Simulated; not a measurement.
## Mn2Ga2S5: single-point calculation

System: Mn2Ga2S5 (P-3m1, 9 atoms in the cell).
Method: DFT, PBE, dispersion d3bj, plane waves, PAW, spin-polarised.

The structure derives from a Materials Project entry. Figures and captions count atoms from 1; the log counts them from 0 in places.

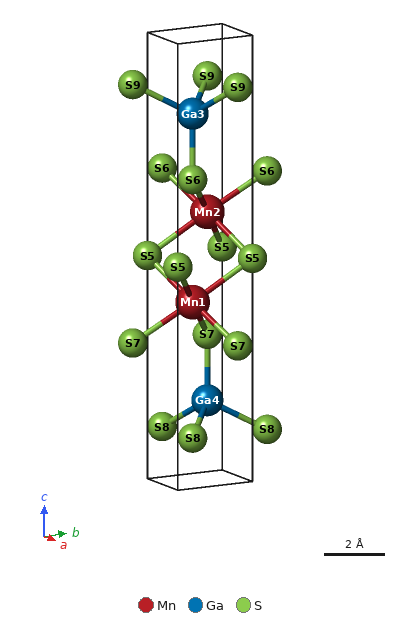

Figure 1. The input geometry (ball-and-stick view of the cell of the calculation, set on other vectors, seen slightly off an axis; bonded neighbours outside the cell are drawn too; atoms are numbered from 1 in the order of the input). Near neighbours in the crystal (not all of them lie inside the picture): Mn has 6 S at 2.47 to 2.52 Å; Ga has 4 S at 2.22 to 2.34 Å; S has 6 Mn at 2.52 Å; S has 1 Ga at 2.22 Å and 3 Mn at 2.47 Å; S has 3 Ga at 2.34 Å.

Summary

| quantity | value |
| --- | --- |
| outcome | converged |
| space group (tolerance 0.01 Å) | P-3m1 (164) |
| electrons treated | 86 |
| free energy | −19882.4586 eV |
| Fermi energy | 9.086 eV |
| gap on the k-point mesh | none (metallic) |
| net moment of the cell | 8.96 μB |
| integrated absolute moment | 8.97 μB |
| pressure | 0.09 GPa |
| largest force (length of the vector) | 0.017 eV/Å |
| hardware | 2 threads of Arm Neoverse V1, 24 GiB of memory available, shared host |
| wall time | 2.2 min (CPU time 4.2 min) |
| peak memory | 1.4 GiB |

Settings chosen away from the usual ones: scf.occupations.width removed; scf.occupations.method set to tetrahedron (from gaussian); kpoints.mp_grid.grid set to [15, 15, 4] (from [12, 12, 3]). Notes on the run: the state was not tested for a lower one; forces and stress from tetrahedron occupations may miss the slope of the energy.

Input file
```yaml
crystal:
  lattice:
    - [-3.6192459896, 0.0, 0.0]
    - [-1.8096229948, -3.1343589696, 0.0]
    - [0.0, 0.0, 15.0411018276]
  atoms:
    - { symbol: Mn, position: [0.3333333333, 0.3333333333, 0.4062202092], spin: 4.25 }
    - { symbol: Mn, position: [0.6666666667, 0.6666666667, 0.5937797908], spin: 4.25 }
    - { symbol: Ga, position: [0.3333333333, 0.3333333333, 0.8286834573] }
    - { symbol: Ga, position: [0.6666666667, 0.6666666667, 0.1713165427] }
    - { symbol: S, position: [0.0, 0.0, 0.5] }
    - { symbol: S, position: [0.3333333333, 0.3333333333, 0.6808648707] }
    - { symbol: S, position: [0.6666666667, 0.6666666667, 0.3191351293] }
    - { symbol: S, position: [0.3333333333, 0.3333333333, 0.1017190016] }
    - { symbol: S, position: [0.6666666667, 0.6666666667, 0.8982809984] }
basis:
  ecutwfc: 420
kpoints:
  mp_grid: { grid: [15, 15, 4] }
hamiltonian:
  xc: pbe
  dispersion: d3bj
scf:
  occupations: { method: tetrahedron }
output:
  forces: true
  eigenvalues: true
  stress: true
magnetization:
  spin_polarized: true
```

Launched with:
```bash
dft run input.yaml --threads 2 --pin off --max-ram 5120MiB --backend cpu --events-out ev --progress --plain --runs-dir out
```

Output
```
Warning: output.forces, output.stress, relax.cell or npt_langevin: where a Kohn–Sham band that disperses or a degenerate level is filled in part under the method tetrahedron, the forces or the stress that this run publishes need not agree with its energy (scf.occupations.method in the input reference, under Limitations); prefer a smearing scheme for the forces or the stress
Engine: dft, aarch64-unknown-linux-gnu
Pseudopotentials: kind: paw
Pseudopotential: Mn, paw, valence charge 15, recommended cutoff 420 eV (normal), Mn.paw
Pseudopotential: Ga, paw, valence charge 13, recommended cutoff 420 eV (normal), Ga.paw
Pseudopotential: S, paw, valence charge 6, recommended cutoff 420 eV (normal), S.paw
Functional definition: PBE
  parameter kappa = 0.804
  parameter beta = 0.06672455060314922
  exchange = pbe_x(kappa = kappa, mu = beta*pi^2/3)
  correlation = pbe_c(beta = beta)
Crystal: 9 atoms, lattice volume = 170.627 Å³
Basis set: ecut = 420 eV, 3291 PW (Γ), exchange–correlation on 50×50×216 points (8 copies of the dense FFT grid, shifted against one another)
Bands: 57, of which v1, the nominal top of the filled ones, is band 43 counted from 1 (42 counted from 0)
Symmetry: 12 space group operations
Space group: P-3m1 (ITA 164), of the structure as read, at distance tolerance 5.5e-5 Å
Magnetic group: BNS 164.85 (UNI 1315), of the structure as read, at distance tolerance 5.5e-5 Å
k-points: 100 of 900
Non-local potential: Mn, projectors of the file, l = 0: 3, l = 1: 2, l = 2: 3, l = 3: 1
Non-local potential: Ga, projectors of the file, l = 0: 2, l = 1: 2, l = 2: 3, l = 3: 1
Non-local potential: S, projectors of the file, l = 0: 2, l = 1: 2, l = 2: 2
PAW form: soft (Blöchl's): semilocal exchange-correlation on the pseudo side does not see the compensation charge
PAW one-centre angular grid: Mn, 590 points (default); XC on 64 Gauss nodes
PAW one-centre angular grid: Ga, 590 points (default); XC on 64 Gauss nodes
PAW one-centre angular grid: S, 110 points (default); XC on 64 Gauss nodes
Initial density: superposition of atomic densities (chi_scale 0.1, normalization cell, long waves of neutral atoms (reshape's long-wave potential 4.60 eV rms, cloud 2.44 Å wide))
Starting moments: Σ|m| = 8.5 μB on 2 of 9 sites
Initial wavefunctions: pseudopotential atomic-orbital guess
Functional: x = pbe(κ = 0.804, μ = 0.2195149727645171), c = pbe(β = 0.06672455060314922)
SCF iter   1: F=—  HF=-19894.614019 eV  |F-HF|=—  |Δ(HF+E_count)|=         —  Δρ=2.72e-1 (↑5.82e-2 ↓2.72e-1)  dr2=4.34e2  dr2_m=1.95e1  M=2.374 μB ∫|m|=2.704 μB  β_m=0.30  ethr=3.10e-3  ⟨swp⟩=7.3  Hψ=44016  notcnv=0  defer=3
preconditioner: auto → Kerker (q_TF=auto, 2.434 Å⁻¹)  [metal: no gap  n_scr=52 (ndim 8)  ℏωp=23.8 eV  f_vac=0.016]
spin=Collinear: Kerker preconditioning applied to the charge; magnetization (m = ρ↑ − ρ↓) channel mixes plain (no charge-response kernel on spin).
SCF iter   2: F=—  HF=-19887.105297 eV  |F-HF|=—  |Δ(HF+E_count)|=    7.51e0  Δρ=7.53e-2 (↑7.53e-2 ↓6.40e-2)  dr2=2.39e1  dr2_m=3.37e-1  M=7.581 μB ∫|m|=7.586 μB  β_m=1.00  ethr=3.10e-3  ⟨swp⟩=4.2  Hψ=28012  notcnv=0  defer=1086
SCF iter   3: F=—  HF=-19883.245756 eV  |F-HF|=—  |Δ(HF+E_count)|=    3.86e0  Δρ=4.23e-2 (↑1.64e-2 ↓4.23e-2)  dr2=5.18e0  dr2_m=5.80e-1  M=8.171 μB ∫|m|=8.193 μB  β_m=1.00  ethr=3.10e-3  ⟨swp⟩=3.7  Hψ=25336  notcnv=0  defer=967
SCF iter   4: F=—  HF=-19882.850790 eV  |F-HF|=—  |Δ(HF+E_count)|=   3.95e-1  Δρ=2.67e-2 (↑2.67e-2 ↓1.60e-2)  dr2=6.27e0  dr2_m=6.49e-2  M=8.052 μB ∫|m|=8.079 μB  β_m=1.00  ethr=3.10e-3  ⟨swp⟩=3.3  Hψ=24701  notcnv=0  defer=1019
SCF iter   5: F=—  HF=-19882.409846 eV  |F-HF|=—  |Δ(HF+E_count)|=   4.41e-1  Δρ=1.24e-2 (↑1.24e-2 ↓4.57e-3)  dr2=1.65e0  dr2_m=8.88e-2  M=8.331 μB ∫|m|=8.356 μB  β_m=1.00  ethr=3.10e-3  ⟨swp⟩=2.4  Hψ=15803  notcnv=0  defer=993
SCF iter   6: F=—  HF=-19882.470188 eV  |F-HF|=—  |Δ(HF+E_count)|=   6.03e-2  Δρ=1.22e-2 (↑1.22e-2 ↓3.81e-3)  dr2=1.48e0  dr2_m=4.38e-2  M=8.569 μB ∫|m|=8.588 μB  β_m=1.00  ethr=1.92e-3  ⟨swp⟩=1.8  Hψ=13140  notcnv=0  defer=961
SCF iter   7: F=—  HF=-19882.394765 eV  |F-HF|=—  |Δ(HF+E_count)|=   7.54e-2  Δρ=5.59e-3 (↑5.59e-3 ↓1.70e-3)  dr2=5.00e-1  dr2_m=1.01e-2  M=8.688 μB ∫|m|=8.708 μB  β_m=0.30  ethr=1.72e-3  ⟨swp⟩=3.0  Hψ=12957  notcnv=0  defer=961
Mixer restart at iter 7: flushing history
spin-set hold released at iteration 7 (site moments contracting): the magnetisation degrees of freedom join the quasi-Newton model from the next iteration; the mixer history was flushed
SCF iter   8: F=—  HF=-19882.433805 eV  |F-HF|=—  |Δ(HF+E_count)|=   3.90e-2  Δρ=3.90e-3 (↑3.90e-3 ↓2.34e-3)  dr2=3.43e-1  dr2_m=1.27e-2  M=8.764 μB ∫|m|=8.783 μB  β_m=0.65  ethr=5.81e-4  ⟨swp⟩=1.8  Hψ=14531  notcnv=0  defer=959
SCF iter   9: F=—  HF=-19882.489290 eV  |F-HF|=—  |Δ(HF+E_count)|=   5.55e-2  Δρ=5.34e-3 (↑5.34e-3 ↓1.12e-3)  dr2=2.76e-1  dr2_m=8.27e-3  M=8.903 μB ∫|m|=8.920 μB  β_m=0.60  ethr=3.98e-4  ⟨swp⟩=2.3  Hψ=13436  notcnv=0  defer=966
SCF iter  10: F=—  HF=-19882.464079 eV  |F-HF|=—  |Δ(HF+E_count)|=   2.52e-2  Δρ=7.58e-4 (↑7.11e-4 ↓7.58e-4)  dr2=8.34e-2  dr2_m=4.15e-5  M=8.991 μB ∫|m|=9.008 μB  β_m=0.75  ethr=3.21e-4  ⟨swp⟩=2.9  Hψ=13365  notcnv=0  defer=969
SCF iter  11: F=—  HF=-19882.465085 eV  |F-HF|=—  |Δ(HF+E_count)|=   1.01e-3  Δρ=8.21e-4 (↑6.23e-4 ↓8.21e-4)  dr2=6.06e-2  dr2_m=3.35e-5  M=8.956 μB ∫|m|=8.974 μB  β_m=0.79  ethr=9.69e-5  ⟨swp⟩=2.1  Hψ=14260  notcnv=0  defer=998
SCF iter  12: F=—  HF=-19882.458215 eV  |F-HF|=—  |Δ(HF+E_count)|=   6.87e-3  Δρ=7.27e-4 (↑5.36e-4 ↓7.27e-4)  dr2=6.96e-4  dr2_m=5.60e-4  M=8.967 μB ∫|m|=8.988 μB  β_m=0.89  ethr=7.05e-5  ⟨swp⟩=3.4  Hψ=14920  notcnv=0  defer=998
SCF iter  13: F=—  HF=-19882.458519 eV  |F-HF|=—  |Δ(HF+E_count)|=   3.04e-4  Δρ=9.28e-5 (↑9.28e-5 ↓9.16e-5)  dr2=1.31e-4  dr2_m=7.44e-7  M=8.957 μB ∫|m|=8.978 μB  β_m=0.85  ethr=8.09e-7  ⟨swp⟩=2.8  Hψ=20281  notcnv=0  defer=995
SCF iter  14: F=—  HF=-19882.458531 eV  |F-HF|=—  |Δ(HF+E_count)|=   1.20e-5  Δρ=7.21e-5 (↑6.40e-5 ↓7.21e-5)  dr2=7.60e-5  dr2_m=4.05e-7  M=8.956 μB ∫|m|=8.977 μB  β_m=0.75  ethr=1.53e-7  ⟨swp⟩=2.8  Hψ=19573  notcnv=0  defer=995
SCF iter  15: F=—  HF=-19882.458619 eV  |F-HF|=—  |Δ(HF+E_count)|=   8.71e-5  Δρ=3.76e-5 (↑2.62e-5 ↓3.76e-5)  dr2=3.05e-5  dr2_m=1.84e-7  M=8.956 μB ∫|m|=8.977 μB  β_m=0.87  ethr=8.84e-8  ⟨swp⟩=2.1  Hψ=19695  notcnv=0  defer=995
SCF iter  16: F=—  HF=-19882.458622 eV  |F-HF|=—  |Δ(HF+E_count)|=   2.98e-6  Δρ=1.46e-5 (↑1.21e-5 ↓1.46e-5)  dr2=3.29e-6  dr2_m=9.24e-9  M=8.956 μB ∫|m|=8.977 μB  β_m=0.94  ethr=3.55e-8  ⟨swp⟩=3.0  Hψ=16998  notcnv=0  defer=995
SCF iter  17: F=—  HF=-19882.458622 eV  |F-HF|=—  |Δ(HF+E_count)|=   3.05e-7  Δρ=4.80e-6 (↑4.39e-6 ↓4.80e-6)  dr2=3.80e-7  dr2_m=1.09e-9  M=8.956 μB ∫|m|=8.977 μB  β_m=0.93  ethr=3.83e-9  ⟨swp⟩=3.0  Hψ=17473  notcnv=0  defer=995
iter 18 met the thresholds in force, and the SCF goes on: an eigenvalue changes by 67.43 meV, over its tolerance of 10.00 meV (output.eigenvalues, Limitations)
SCF iter  18: F=-19882.458622 eV  HF=-19882.458622 eV  |F-HF|=1.97e-8  |Δ(HF+E_count)|=   1.43e-7  Δρ=2.09e-6 (↑2.09e-6 ↓1.94e-6)  dr2=4.27e-8  dr2_m=1.67e-10  M=8.956 μB ∫|m|=8.977 μB  β_m=0.97  ethr=1.16e-10  ⟨swp⟩=8.5  Hψ=54193  notcnv=0
iter 19 met the thresholds in force, and the SCF goes on: an eigenvalue changes by 67.43 meV, over its tolerance of 10.00 meV (output.eigenvalues, Limitations)
SCF iter  19: F=-19882.458622 eV  HF=-19882.458622 eV  |F-HF|=6.40e-9  |Δ(HF+E_count)|=   3.85e-8  Δρ=1.45e-6 (↑1.45e-6 ↓6.41e-7)  dr2=8.77e-9  dr2_m=3.22e-10  M=8.956 μB ∫|m|=8.977 μB  β_m=0.92  ethr=4.97e-11  ⟨swp⟩=2.0  Hψ=34815  notcnv=0
SCF iter  20: F=-19882.458622 eV  HF=-19882.458622 eV  |F-HF|=1.71e-10  |Δ(HF+E_count)|=   9.52e-9  Δρ=2.91e-7 (↑2.27e-7 ↓2.91e-7)  dr2=8.18e-10  dr2_m=4.16e-12  M=8.956 μB ∫|m|=8.977 μB  ethr=1.02e-11  ⟨swp⟩=1.4  Hψ=28567  notcnv=0
WARN: dispersion: an atom stands within reach of a switch of its C6 between two reference coordination numbers of its element: through that C6 alone, e_disp changes by 0.025 eV or more while the distances to its neighbours run over a stretch of 0.05 Å that contains this geometry (sites counted from 0 in the run's list of atoms or, in a supercell that it derives, in that cell's: here a list of 9) — site 0 (Mn): coordination number 5.613 (about 5.30 to 5.93 with every neighbour 0.05 Å farther or nearer), switch near 5.763 between the references 1.641 (weight 1.00) and 9.885 (weight 0.00), e_disp changing by some 0.25 eV; site 1 (Mn): coordination number 5.613 (about 5.30 to 5.93 with every neighbour 0.05 Å farther or nearer), switch near 5.763 between the references 1.641 (weight 1.00) and 9.885 (weight 0.00), e_disp changing by some 0.25 eV; some 0.50 eV in sum. This is how the published method behaves, and the energy and the forces stay consistent. Where you compare this geometry's total energy with another's, compare their components.e_disp too, and, where the geometries are yours to choose, keep both on one side of the switch, which a site's coordination number tells: a relaxation that ends in reach of it can search the other side under relax.adjacent_minimum: search, except where no move that the cell, the constraints and the symmetry allow carries the atom there
SCF 1 converged in 20 iterations: F = -19882.458622 eV  dr2 = 8.18e-10
  greatest PAW one-centre occupation: 1.003 electrons in one spin orbital (limit 2), on the Mn atom at site 1 (counted from 0), in its partial waves of l = 1
```

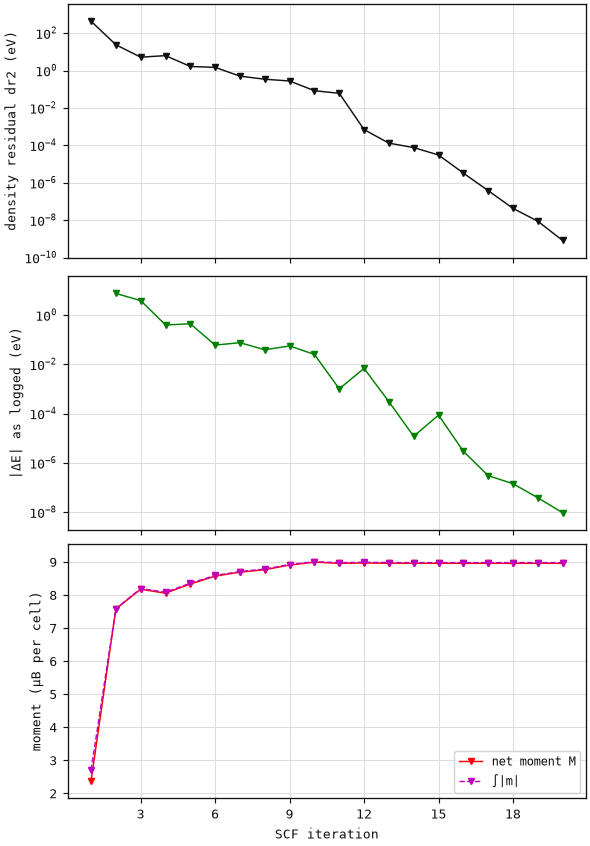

Figure 2. Convergence of the self-consistent field: density residual dr2, size of the energy change and magnetic moment against the SCF iteration. The residual falls almost steadily, with no more than small rises. The net moment goes from 2.4 to 9.0 μB per cell.

```
this state was not tested for a lower state beside it, because cold or Methfessel-Paxton smearing, or corrected tetrahedra, fill the levels in a way that the test cannot read (fill_not_monotonic; see scf.lower_state_search)
SCF converged after 20 iterations
an eigenvalue changed by more than its tolerance at an iteration that met the thresholds in force, so the SCF went on 2 times: the last check found none over its tolerance
Magnetization: 8.9561 μB (47.4781 up, 38.5219 down)
Absolute magnetization: 8.9734 μB (∫|ρ↑−ρ↓|, with the PAW one-centre terms)
Spin contamination: 0.1077 ħ² per cell (⟨S²⟩ above its minimum at these occupations)
Per-site moments (μB) at R_I (Å): [(3.8789765282015067, 1.017298549636949), (3.878976528201505, 1.0172985496369489), (0.016119108063787798, 0.9171336953882858), (0.016119108063787822, 0.9171336953882849), (0.10265688421724663, 1.039955700173614), (0.06454156096923548, 0.9171336953882858), (0.06454156096923741, 0.9171336953882849), (0.025888239954246772, 0.9640641016185424), (0.02588823995424563, 0.964064101618542)]
Free energy (F): -19882.458622 eV
Harris-Foulkes:  -19882.458622 eV  (|F-HF|=1.71e-10)
Internal energy: -19882.458623 eV  (E = F + TS)
E sigma→0 (E₀):  -19882.458622 eV
Entropy (-TS):   0.000001 eV (0.000 meV/atom)
Fermi energy:    9.085507 eV
--- Per-component energies (eV) ---
  E_band       = -751.303323
  E_kinetic    = 1369.915566
  E_local      = -12050.350856  (includes V_loc(G=0)·N_el)
  E_nonlocal   = 1497.502272
  E_hartree    = 5370.143618
  E_xc         = -847.392491
  E_vxc        = -839.424271  (∫ρ·V_xc dr)
  E_paw        = -9595.322974  (= ΣΔE_a)
  E_vpaw       = -1469.230704  (= ΣTr[D̂ρ^β])
  E_aug_tail   = -0.000223  (compensation charges beyond the density's cutoff)
  E_ewald      = -5623.805984
  E_disp       = -3.147551  (pairwise vdW)
  E_smearing   = 0.000001  (= −TS)
  E_closure    = 0.000000  (closes the sum)
  Σ components = -19882.458622   (vs F -19882.458622, Δ=0.00e0)
--- Forces (eV/Å), atoms counted from 1 ---
  atom   1  Mn    -0.00000000    -0.00000000    -0.01172161
  atom   2  Mn     0.00000000     0.00000000     0.01172161
  atom   3  Ga     0.00000000    -0.00000000    -0.00415721
  atom   4  Ga     0.00000000     0.00000000     0.00415721
  atom   5  S      0.00000000     0.00000000     0.00000000
  atom   6  S      0.00000000    -0.00000000     0.01698010
  atom   7  S      0.00000000     0.00000000    -0.01698010
  atom   8  S      0.00000000    -0.00000000     0.00043430
  atom   9  S      0.00000000     0.00000000    -0.00043430
  max |Σ_I F_I| component: 9.25e-18 eV/Å
--- Stress (GPa, compression-positive) ---
        0.100801       0.000000      -0.000000
       -0.000000       0.100801      -0.000000
       -0.000000      -0.000000       0.073728
  P = ⅓ Tr σ = 0.0918 GPa (0.918 kbar)
--- Band table (eV; the first three rows and the last of 200) ---
  k-point 0 ↑: bands = ["-72.6014", "-72.6008", "-41.3670", "-41.3670", "-41.3657", "-41.3657", "-41.3401", "-41.3322", "-7.4228", "-7.4170", "-7.2753", "-7.2753", "-7.2751", "-7.2751", "-7.1647", "-7.1647", "-7.1646", "-7.1646", "-6.6574", "-6.4441", "-5.8547", "-4.9638", "-4.4636", "1.2635", "1.6150", "3.9176", "4.0121", "4.0121", "4.4987", "4.8948", "4.8948", "5.8598", "5.8598", "5.9144", "5.9144", "5.9724", "5.9724", "6.2504", "6.2789", "6.2789", "6.6339", "6.8627", "7.1952", "7.1952", "8.4273", "8.4273", "9.2513", "9.5086", "9.5086", "9.8477", "11.8734", "12.4208", "12.7992", "12.7992", "12.9155", "12.9251", "12.9251"]
  k-point 1 ↑: bands = ["-72.6014", "-72.6008", "-41.3670", "-41.3670", "-41.3657", "-41.3657", "-41.3401", "-41.3322", "-7.4220", "-7.4179", "-7.2753", "-7.2753", "-7.2751", "-7.2751", "-7.1647", "-7.1647", "-7.1646", "-7.1646", "-6.6475", "-6.4628", "-5.8353", "-4.9892", "-4.4474", "1.1341", "1.8288", "3.5678", "4.0121", "4.0121", "4.8867", "4.8953", "4.8953", "5.8572", "5.8572", "5.8995", "5.8995", "5.9908", "5.9908", "6.1675", "6.2787", "6.2787", "6.5582", "6.8557", "7.1935", "7.1935", "8.4277", "8.4277", "9.3529", "9.5090", "9.5090", "9.8114", "11.8055", "12.4526", "12.7758", "12.7758", "12.9067", "12.9514", "12.9514"]
  k-point 2 ↑: bands = ["-72.6014", "-72.6008", "-41.3670", "-41.3670", "-41.3657", "-41.3657", "-41.3401", "-41.3322", "-7.4205", "-7.4195", "-7.2753", "-7.2753", "-7.2751", "-7.2751", "-7.1647", "-7.1647", "-7.1646", "-7.1646", "-6.6356", "-6.4831", "-5.8159", "-5.0140", "-4.4322", "1.0547", "2.0158", "3.3095", "4.0120", "4.0120", "4.8958", "4.8958", "5.2203", "5.8537", "5.8537", "5.8905", "5.8905", "6.0027", "6.0042", "6.0042", "6.2785", "6.2785", "6.5035", "6.8520", "7.1918", "7.1918", "8.4281", "8.4281", "9.4771", "9.5093", "9.5093", "9.7508", "11.7410", "12.4906", "12.7579", "12.7579", "12.8821", "12.9721", "12.9721"]
  k-point 99 ↓: bands = ["-68.2530", "-68.2530", "-37.1138", "-37.1124", "-37.1124", "-37.1101", "-37.0691", "-37.0691", "-7.5363", "-7.5363", "-7.3064", "-7.3064", "-7.2308", "-7.2304", "-7.1703", "-7.1700", "-7.1641", "-7.1641", "-4.5045", "-4.5045", "-4.2539", "-4.1759", "-4.1759", "0.7362", "0.7362", "2.7056", "2.9289", "3.1487", "3.1487", "3.9386", "4.2714", "4.2714", "4.5584", "4.5584", "4.6429", "5.6028", "5.6270", "5.6270", "9.7172", "9.7172", "9.9217", "10.2071", "10.2071", "10.4409", "10.6519", "10.6635", "10.7624", "10.7624", "11.4044", "11.4044", "12.2163", "12.2178", "13.5882", "13.5882", "14.9510", "14.9510", "15.2937"]
```

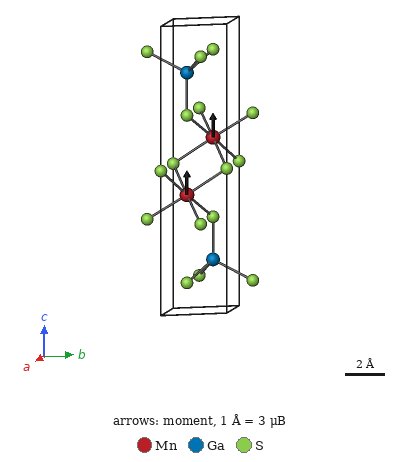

Figure 3. Magnetic moments of the sites as black arrows (ball-and-stick view of the cell of the calculation, set on other vectors, seen slightly off an axis; bonded neighbours outside the cell are drawn too); small moments hardly show. The run is collinear, so the axis drawn is arbitrary. Site moments: Mn1, Mn2 (3.88 μB); S5 (0.10 μB); S6, S7 (0.06 μB). They are counted near the atoms and needn't add up to the moment of the cell. Atoms are counted from 1 in the order of the input.
